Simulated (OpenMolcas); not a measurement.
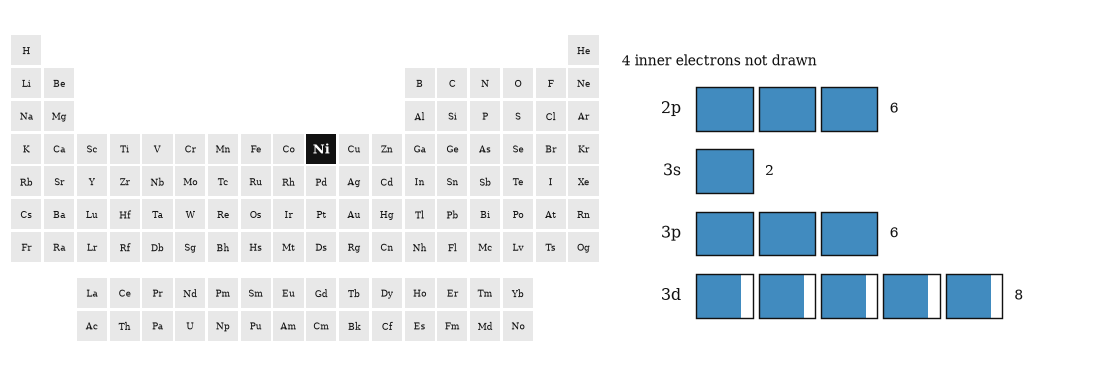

**Figure 1.** Left, the place of nickel in the periodic table; right, the outer shells of the leading configuration of the lowest level: a box for each of the 2l + 1 orbitals, shaded by the share of the shell that is filled, with the electron count at the right.

# Run report: Ni²⁺, multiconfigurational calculation

- system: Ni²⁺, among 2 point charges of −2 e at 1.94 Å, linear (D∞h), whose field is part of the energies.
- method: state-averaged CASSCF, active space 8 electrons in the shell 3d, basis ANO-RCC-VDZP, DKH2 scalar Hamiltonian, spin-orbit coupling by RASSI with atomic mean-field integrals (OpenMolcas)

## Input
```
&GATEWAY
Coord
1

Ni 0.0 0.0 0.0
Basis=ANO-RCC-VDZP
Group=XYZ
NoMove
AngMom=0.0 0.0 0.0
AMFI
XField
1 Angstrom 0
0.000000 0.000000 1.940000 -2.000000
&SEWARD
&RASSCF
FileOrb=start.orb
Symmetry=1
Spin=3
nActEl=8 0 0
Inactive=3 6
Ras2=5 0
CIRoot=10 10 1
SDav=10
CIMx=300
Iter=120 100
PrWF=0.3
OrbListing=Nothing
MaxOrb=0
>>> COPY $Project.JobIph JOB001
&RASSCF
FileOrb=start.orb
Symmetry=1
Spin=1
nActEl=8 0 0
Inactive=3 6
Ras2=5 0
CIRoot=15 15 1
SDav=15
CIMx=300
Iter=120 100
PrWF=0.3
OrbListing=Nothing
MaxOrb=0
>>> COPY $Project.JobIph JOB002
&RASSI
NrOfJobIphs=2 10 15
1 2 3 4 5 6 7 8 9 10
1 2 3 4 5 6 7 8 9 10 11 12 13 14 15
IphNames
JOB001
JOB002
EJob
SpinOrbit
DIPRint=1.0
SOCoupling=1000.0
Subsets=2
Property=9
'ANGMOM' 1 'ANGMOM' 2 'ANGMOM' 3 'MLTPL  1' 1 'MLTPL  1' 2 'MLTPL  1' 3
'AMFI' 1 'AMFI' 2 'AMFI' 3
SOProperty=3
'ANGMOM' 1 'ANGMOM' 2 'ANGMOM' 3
```

The file start.orb holds starting orbitals from an earlier step. A driver script formed the levels outside the program, from RASSI's spin-orbit matrix and the active-space energies, averaged over the components of each term or state.

Hardware: 1 CPU thread, shared host.

## The program's output (extracts)
```
--- SEWARD ---
Basis set label: NI.ANO-RCC...5S4P2D1F.

      Electronic valence basis set:
      ------------------
      Associated Effective Charge  28.000000 au
      Associated Actual Charge     28.000000 au
      Nuclear Model: Point charge

      Shell  nPrim  nBasis  Cartesian Spherical Contaminant
         s      21       5        X
         p      15       4        X
         d      10       2                 X
         f       6       1                 X
                  Relativistic Douglas-Kroll-Hess integrals:
                    - DKH order of Hamiltonian: 2
                    - DKH order of Properties : 0
                  Atomic mean-field integrals
--- RASSCF ---
Wave function specifications:
      -----------------------------

      Number of closed shell electrons          18
      Number of electrons in active shells       8
      Max number of holes in RAS1 space          0
      Max nr of electrons in RAS3 space          0
      Number of inactive orbitals                9
      Number of active orbitals                  5
      Number of secondary orbitals              20
      Spin quantum number                      1.0
      State symmetry                             1
Orbital specifications:
      -----------------------

      Symmetry species                           1   2
                                                ag  au
      Frozen orbitals                            0   0
      Inactive orbitals                          3   6
      Active orbitals                            5   0
      RAS1 orbitals                              0   0
      RAS2 orbitals                              5   0
      RAS3 orbitals                              0   0
      Secondary orbitals                         7  13
      Deleted orbitals                           0   0
      Number of basis functions                 15  19
      Number of CSFs                            10
      Number of root(s) required                10
      Iter CI   SX   CI       RASSCF       Energy    max ROT     max BLB   max BLB  Level Ln srch  Step   QN
          iter iter root      energy       change     param      element    value   shift minimum  type update
 Nr of preliminary CI iterations:   1
      Total energies have been shifted. Add                -1000.00 au
        1   1    7    0  -520.26071804    0.00E+00  -1.00E-01*   6  13 1  3.95E-01*  0.00   0.00    SX    NO
        2   1    7    0  -520.30106333   -4.03E-02*  8.21E-02    5  11 2  2.85E-01*  0.07   0.00    SX    NO
        3   1    7    0  -520.31073144   -9.67E-03* -6.82E-02    6  12 2 -2.52E-01*  0.00   0.00    SX    NO
        4   1    7    0  -520.31673037   -6.00E-03* -6.53E-02    5  11 2  2.36E-01*  0.04   0.00    SX    NO
        5   1    7    0  -520.31743728   -7.07E-04* -2.79E-02    6  12 2 -2.34E-01*  0.00   0.51    LS   YES
        6   1    6    0  -520.36010005   -4.27E-02*  5.29E-03    6  12 2 -3.14E-02*  0.00   1.16    QN   YES
        7   1    6    0  -520.36094931   -8.49E-04* -3.42E-03    6  13 1 -3.49E-03*  0.00   0.94    QN   YES
        8   1    5    0  -520.36097279   -2.35E-05* -1.60E-03    6   9 1  1.21E-03*  0.00   1.47    LS   YES
        9   1    5    0  -520.36097547   -2.68E-06* -5.40E-04    5  12 1  1.07E-03*  0.00   1.00    QN   YES
       10   1    4    0  -520.36097691   -1.44E-06* -8.75E-05    4  11 1  1.79E-04*  0.00   1.18    QN   YES
       11   1    4    0  -520.36097695   -3.85E-08* -5.09E-06    6  13 1 -1.80E-05   0.00   1.02    QN   YES
       12   1    3    0  -520.36097695   -1.56E-10  -1.14E-06    6  13 1 -3.72E-06   0.00   1.23    QN   YES
      Convergence after 12 iterations
       13   1    3    0  -520.36097695   -7.50E-12  -1.14E-06    4  10 2 -8.11E-08   0.00   1.23    QN   YES
      Natural orbitals and occupation numbers for root  1
      sym 1:   1.939263   1.060737   2.000000   1.060737   1.939263
      Natural orbitals and occupation numbers for root  2
      sym 1:   1.845748   2.000000   1.154252   1.154252   1.845748
      Natural orbitals and occupation numbers for root  3
      sym 1:   2.000000   1.154252   1.154252   1.845748   1.845748
::    RASSCF root number  1 Total energy:  -1520.40374028
::    RASSCF root number  2 Total energy:  -1520.40297478
::    RASSCF root number  3 Total energy:  -1520.40297478
::    RASSCF root number  4 Total energy:  -1520.38773700
::    RASSCF root number  5 Total energy:  -1520.38773700
::    RASSCF root number  6 Total energy:  -1520.37386288
::    RASSCF root number  7 Total energy:  -1520.37386288
::    RASSCF root number  8 Total energy:  -1520.31008776
::    RASSCF root number  9 Total energy:  -1520.31008776
::    RASSCF root number 10 Total energy:  -1520.25670439
--- RASSCF ---
Wave function specifications:
      -----------------------------

      Number of closed shell electrons          18
      Number of electrons in active shells       8
      Max number of holes in RAS1 space          0
      Max nr of electrons in RAS3 space          0
      Number of inactive orbitals                9
      Number of active orbitals                  5
      Number of secondary orbitals              20
      Spin quantum number                      0.0
      State symmetry                             1
Orbital specifications:
      -----------------------

      Symmetry species                           1   2
                                                ag  au
      Frozen orbitals                            0   0
      Inactive orbitals                          3   6
      Active orbitals                            5   0
      RAS1 orbitals                              0   0
      RAS2 orbitals                              5   0
      RAS3 orbitals                              0   0
      Secondary orbitals                         7  13
      Deleted orbitals                           0   0
      Number of basis functions                 15  19
      Number of CSFs                            15
      Number of root(s) required                15
      Iter CI   SX   CI       RASSCF       Energy    max ROT     max BLB   max BLB  Level Ln srch  Step   QN
          iter iter root      energy       change     param      element    value   shift minimum  type update
 Nr of preliminary CI iterations:   1
      Total energies have been shifted. Add                -1000.00 au
        1   1    6    0  -520.27680808    0.00E+00  -4.83E-03    6  13 1 -1.14E-02*  0.00   0.00    SX    NO
        2   1    6    0  -520.27684943   -4.13E-05*  3.19E-03    6  12 2 -1.26E-02*  0.00   0.00    SX    NO
        3   1    6    0  -520.27683668    1.27E-05*  3.49E-03    6  12 2  1.15E-02*  0.00   0.00    SX    NO
        4   1    6    0  -520.27681853    1.82E-05*  3.68E-03    6  12 2 -1.28E-02*  0.00   0.00    SX    NO
        5   1    6    0  -520.27679860    1.99E-05*  2.71E-03    6  12 2  1.36E-02*  0.00   0.48    SX   YES
        6   1    6    0  -520.27692377   -1.25E-04*  8.19E-04    6  12 2 -5.90E-03*  0.00   0.70    QN   YES
        7   1    4    0  -520.27695274   -2.90E-05* -1.03E-05    8  15 1  4.25E-05   0.00   1.01    QN   YES
        8   1    3    0  -520.27695274   -1.79E-09  -5.54E-06    6   9 1  4.90E-06   0.00   1.07    QN   YES
      Convergence after  8 iterations
        9   1    3    0  -520.27695274   -7.32E-11  -5.54E-06    6   9 1  2.29E-06   0.00   1.07    QN   YES
      Natural orbitals and occupation numbers for root  1
      sym 1:   1.986375   1.986375   0.236822   1.895214   1.895214
      Natural orbitals and occupation numbers for root  2
      sym 1:   1.671742   1.328258   1.328258   2.000000   1.671742
      Natural orbitals and occupation numbers for root  3
      sym 1:   2.000000   1.328258   1.328258   1.671742   1.671742
::    RASSCF root number  1 Total energy:  -1520.33340262
::    RASSCF root number  2 Total energy:  -1520.32926974
::    RASSCF root number  3 Total energy:  -1520.32926974
::    RASSCF root number  4 Total energy:  -1520.32532738
::    RASSCF root number  5 Total energy:  -1520.32532738
::    RASSCF root number  6 Total energy:  -1520.29089763
::    RASSCF root number  7 Total energy:  -1520.28933854
::    RASSCF root number  8 Total energy:  -1520.28933854
::    RASSCF root number  9 Total energy:  -1520.28579615
::    RASSCF root number 10 Total energy:  -1520.28579615
::    RASSCF root number 11 Total energy:  -1520.26084546
::    RASSCF root number 12 Total energy:  -1520.26084546
::    RASSCF root number 13 Total energy:  -1520.22408357
::    RASSCF root number 14 Total energy:  -1520.22408357
::    RASSCF root number 15 Total energy:  -1520.10066912
--- RASSI ---
SPIN-FREE ENERGIES:
  (Shifted by EMIN (a.u.) =      -1520.4037402767)

 SF State       Relative EMIN(au)   Rel lowest level(eV)    D:o, cm**(-1)      L_eff

     1             0.0000000000        0.0000000000              0.0000         2.9
     2             0.0007654953        0.0208301875            168.0068         2.9
     3             0.0007654953        0.0208301875            168.0068         2.9
     4             0.0160032770        0.4354713517           3512.3133         3.0
     5             0.0160032770        0.4354713517           3512.3133         3.0
     6             0.0298773983        0.8130054256           6557.3310         3.0
     7             0.0298773983        0.8130054256           6557.3310         3.0
    11             0.0703376606        1.9139852509          15437.3321         3.0
    12             0.0744705320        2.0264464104          16344.3926         2.1
    13             0.0744705320        2.0264464104          16344.3926         2.1
    14             0.0784128944        2.1337235554          17209.6411         3.0
    15             0.0784128944        2.1337235554          17209.6411         3.0
     8             0.0936525117        2.5484146697          20554.3505         1.3
     9             0.0936525117        2.5484146697          20554.3505         1.3
    16             0.1128426448        3.0706047927          24766.0979         3.1
    17             0.1144017417        3.1130299794          25108.2801         3.2
    18             0.1144017417        3.1130299794          25108.2801         3.2
    19             0.1179441308        3.2094232997          25885.7446         3.9
    20             0.1179441308        3.2094232997          25885.7446         3.9
    21             0.1428948124        3.8883659318          31361.7863         4.0
    22             0.1428948124        3.8883659318          31361.7863         4.0
    10             0.1470358893        4.0010503755          32270.6476         1.1
    23             0.1796567019        4.8887079068          39430.0884         4.0
    24             0.1796567019        4.8887079068          39430.0884         4.0
    25             0.3030711586        8.2469863564          66516.4308         0.2
     Dipole printing threshold changed to   1.00000000E+00
Eigenvalues of complex Hamiltonian:
   -----------------------------------
  (Shifted by EMIN (a.u.) =      -1520.4037402767)

 SO State       Relative EMIN(au)   Rel lowest level(eV)    D:o, cm**(-1)     J-value

     1            -0.0043366141        0.0000000000              0.0000         3.9
     2            -0.0036781798        0.0179169090            144.5096         3.7
     3            -0.0036781798        0.0179169090            144.5096         3.7
     4            -0.0015553463        0.0756821509            610.4177         3.1
     5            -0.0015553463        0.0756821509            610.4177         3.1
     6             0.0023156680        0.1810178175           1460.0072         2.9
     7             0.0036434513        0.2171486419           1751.4219         2.4
     8             0.0036434513        0.2171486419           1751.4219         2.4
     9             0.0061760224        0.2860634131           2307.2570         1.9
    10             0.0124612207        0.4570923719           3686.6986         2.7
    11             0.0124612207        0.4570923719           3686.6986         2.7
    12             0.0161466639        0.5573783885           4495.5599         2.6
    13             0.0161466639        0.5573783885           4495.5599         2.6
    14             0.0194394782        0.6469804315           5218.2491         2.3
    15             0.0194394782        0.6469804315           5218.2491         2.3
    16             0.0251754502        0.8030641791           6477.1494         1.5
    17             0.0251754502        0.8030641791           6477.1494         1.5
    18             0.0303027969        0.9425863931           7602.4720         1.5
    19             0.0303027969        0.9425863931           7602.4720         1.5
    20             0.0344358735        1.0550531365           8509.5774         1.3
    21             0.0344358735        1.0550531365           8509.5774         1.3
    22             0.0705107522        2.0367005931          16427.0981         3.0
    23             0.0743049349        2.1399455641          17259.8250         1.2
    24             0.0743049349        2.1399455641          17259.8250         1.2
    25             0.0782232299        2.2465678026          18119.7913         2.8
    26             0.0782232299        2.2465678027          18119.7913         2.8
    27             0.0928494371        2.6445671772          21329.8728         1.3
    28             0.0928494371        2.6445671772          21329.8728         1.3
    29             0.0935680791        2.6641224207          21487.5964         1.7
    30             0.0935680791        2.6641224208          21487.5964         1.7
    31             0.0947056196        2.6950764768          21737.2577         1.4
    32             0.0951444480        2.7070176054          21833.5694         1.3
    33             0.1131015261        3.1956545915          25774.6925         3.1
    34             0.1148600088        3.2435053442          26160.6349         3.0
    35             0.1148600088        3.2435053443          26160.6349         3.0
    36             0.1181290040        3.3324592353          26878.0964         3.4
    37             0.1181290040        3.3324592353          26878.0964         3.4
    38             0.1429693610        4.0083997834          32329.9246         2.8
    39             0.1429693610        4.0083997834          32329.9246         2.8
    40             0.1472037056        4.1236221712          33259.2558         1.6
    41             0.1472578509        4.1250955400          33271.1393         1.4
Weights of the five most important spin-orbit-free states for each spin-orbit state.

 SO State  Total energy (au)           Spin-free states, spin, and weights
 -------------------------------------------------------------------------------------------------------
    1        -0.004337       1 1.0  0.5987    2 1.0  0.1998    3 1.0  0.1998   11 0.0  0.0014   16 0.0  0.0002
    2        -0.003678       1 1.0  0.5154    3 1.0  0.4568    2 1.0  0.0155    4 1.0  0.0055    5 1.0  0.0055
    3        -0.003678       1 1.0  0.5154    2 1.0  0.4568    3 1.0  0.0155    5 1.0  0.0055    4 1.0  0.0055
    4        -0.001555       3 1.0  0.4812    2 1.0  0.4812    4 1.0  0.0194    5 1.0  0.0165   13 0.0  0.0006
    5        -0.001555       3 1.0  0.4812    2 1.0  0.4812    5 1.0  0.0194    4 1.0  0.0165   12 0.0  0.0006
    6         0.002316       2 1.0  0.5000    3 1.0  0.5000    9 1.0  0.0000    8 1.0  0.0000    1 1.0  0.0000
    7         0.003643       3 1.0  0.4929    1 1.0  0.4824    4 1.0  0.0108    5 1.0  0.0108    2 1.0  0.0023
    8         0.003643       2 1.0  0.4929    1 1.0  0.4824    5 1.0  0.0108    4 1.0  0.0108    3 1.0  0.0023
    9         0.006176       1 1.0  0.4001    2 1.0  0.2977    3 1.0  0.2977   11 0.0  0.0033   16 0.0  0.0011
   10         0.012461       5 1.0  0.4874    4 1.0  0.4874    7 1.0  0.0124    6 1.0  0.0124   22 0.0  0.0003
   11         0.012461       5 1.0  0.4874    4 1.0  0.4874    6 1.0  0.0124    7 1.0  0.0124   21 0.0  0.0003
   12         0.016147       5 1.0  0.9434    2 1.0  0.0180    3 1.0  0.0180    7 1.0  0.0095    6 1.0  0.0095
```

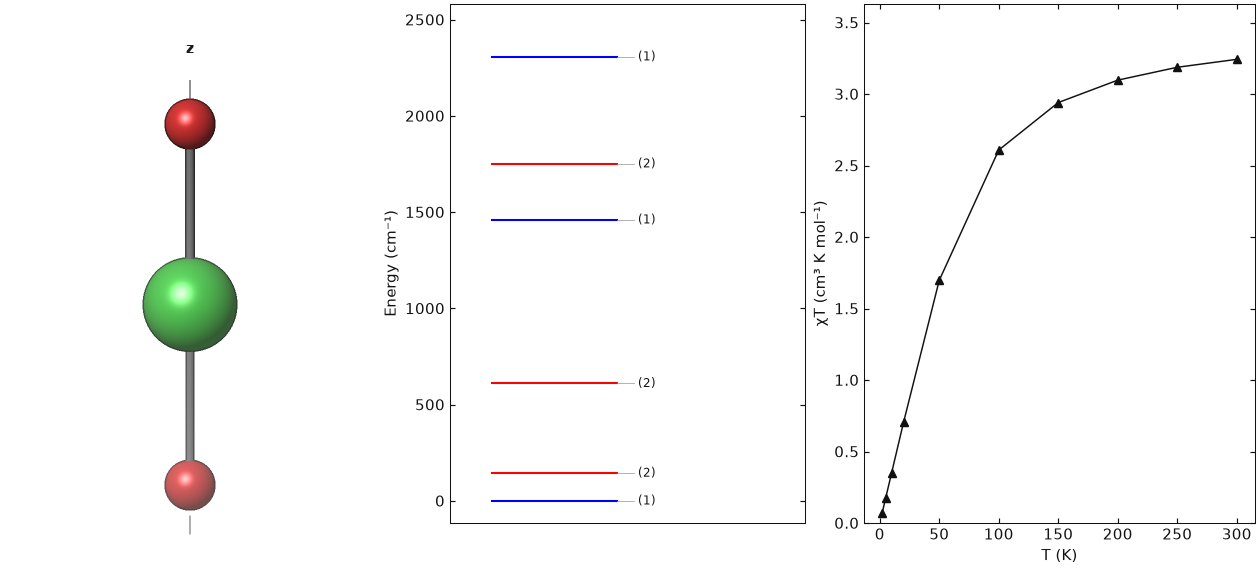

**Figure 2.** Ni²⁺ (3d⁸) among 2 point charges of −2 e at 1.94 Å, arranged as: linear (D∞h), with its levels and susceptibility. Labels give the representation in O, Td, D4 or D3 as the site allows (double group for half-integer spin) where it could be assigned and, in brackets, the degeneracy; spin-free states, where drawn, share the zero of the spin-orbit levels. Powder susceptibility by Van Vleck's formula. The ground level is non-degenerate, 100 % from states of spin multiplicity 3. The next level lies at 145 cm⁻¹. χT is 0.0705 cm³ K mol⁻¹ at 2 K and 3.24 at 300 K, an effective moment of 5.09 μB.

## Results in brief

| quantity | value |
| --- | --- |
| outcome | converged |
| energy of the lowest spin-free term | −1520.40374 hartree |
| energy of the lowest spin-orbit level | −1520.40808 hartree |
| largest spread among components of a term | 0.0 cm⁻¹ |
| wall time | 4.4 s |

## Remarks

Without dynamic correlation the splittings between terms come out too large, often by 20 to 50 %. To bear in mind: point charges lack covalency, field too small at true ligand charges.
